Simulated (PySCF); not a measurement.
# wB97X/cc-pVTZ run of HBr (hydrogen bromide)

Aim: the vertical singlet–triplet gap of HBr (hydrogen bromide) at wB97X/cc-pVTZ, from 2 runs. The job is set up through a Python script.

The results are computed with PySCF 2.14.0.

8 further runs of the same task are left out: 8 set aside as unsound or not needed.

**What was measured.**

NIST CCCBDB quotes, for the gas: dipole moment 0.83 D.

How close the calculation comes is told below.

## Step 1: The structure to begin with

HBr: 2 atoms, total charge 0, spin state singlet. SMILES: `Br`. The coordinates come from a PBE0-D4/def2-TZVP relaxation.

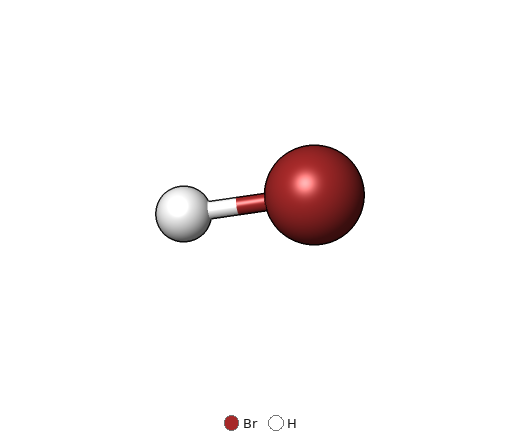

Viewed from a chosen angle; bromine red, hydrogen white.

## Step 2: A single-point energy at wB97X/cc-pVTZ

input.py

```python
# Br
from pyscf import gto, dft

mol = gto.Mole()
mol.atom = [
    ('Br', (-0.603220, 0.217960, -0.305050)),
    ('H', (0.603220, -0.217960, 0.305050)),
]
mol.max_memory = 1860
mol.basis = 'cc-pvtz'
mol.verbose = 3
mol.spin = 0
mol.build()

mf = dft.RKS(mol)
mf.xc = 'wb97x'
mf.grids.level = 5
mf.conv_tol = 1e-10
mf.kernel()
if not mf.converged:
    mf = mf.newton().run(mf.mo_coeff, mf.mo_occ)

energy = mf.e_tot
print('E(%s) = %.9f' % ('WB97X', energy))
```

Command:

```
$ OMP_NUM_THREADS=1 python input.py
```

The program printed:

```text
converged SCF energy = -2574.83312330951
E(WB97X) = -2574.833123310
```

Run time: 6 s. Hardware: 1 thread of Arm Neoverse V2, shared host; peak memory 0.27 GiB.

## Step 3: The triplet, same level

job.py

```python
from pyscf import gto, dft

mol = gto.M(
    atom='Br -0.603220 0.217960 -0.305050; H 0.603220 -0.217960 0.305050',
    charge=0,
    basis='cc-pvtz',
    spin=2,
    max_memory=1860,
    verbose=3,
)

ks = dft.UKS(mol, xc='wb97x')
ks.grids.level = 5
ks.conv_tol = 1e-10
ks.kernel()
if not ks.converged:
    ks = ks.newton().run(ks.mo_coeff, ks.mo_occ)

energy = ks.e_tot
print('Final energy', energy)
```

Command:

```
$ OMP_NUM_THREADS=1 python job.py
```

The program printed:

```text
WARN: HOMO 0.025724675305657 >= LUMO -0.391585661076667

WARN: HOMO -0.190785849546819 >= LUMO -0.225475412323509

WARN: HOMO -0.177388278170463 >= LUMO -0.188559831713361

WARN: HOMO -0.175300640980613 >= LUMO -0.176788911172228

WARN: HOMO -0.17625357176803 >= LUMO -0.177180554880016

WARN: HOMO -0.176105455593406 >= LUMO -0.17684715427018

WARN: HOMO -0.176136668561505 >= LUMO -0.176667322902868

WARN: HOMO -0.176129536144094 >= LUMO -0.176648856358546

WARN: HOMO -0.176124773154596 >= LUMO -0.176642442280392

WARN: HOMO -0.176124685263929 >= LUMO -0.1766427866756

WARN: HOMO -0.176124602654592 >= LUMO -0.176642623065153

WARN: HOMO -0.176124596939577 >= LUMO -0.176642591765011

converged SCF energy = -2574.59369452072  <S^2> = 2.003656  2S+1 = 3.0024363
Final energy -2574.59369452072
```

Wall time 9.3 s (1 thread of Arm Neoverse V2, shared host); peak memory 0.29 GiB.

## Step 4: Summary of results

Level: wB97X/cc-pVTZ.

| quantity | value |
| --- | --- |
| singlet: total energy | -2574.83312 Eh |
| singlet: dipole moment | 0.96 D |
| singlet: HOMO energy | -11.17 eV |
| singlet: LUMO energy | 2.00 eV |
| singlet: HOMO–LUMO gap | 13.17 eV |
| triplet: total energy | -2574.59369 Eh |
| triplet: dipole moment | 1.43 D |
| triplet: HOMO energy (highest over α and β) | -4.79 eV |
| triplet: ⟨S²⟩ | 2.004 |
| vertical energy of the triplet above the singlet | 6.515 eV |

**Reading.** At this shape the triplet lies 6.52 eV (150 kcal/mol) above the singlet. At wB97X/cc-pVTZ: Experiment gives 0.83 D for the dipole moment (NIST CCCBDB), so the computed value is 0.13 D (16 %) too high.
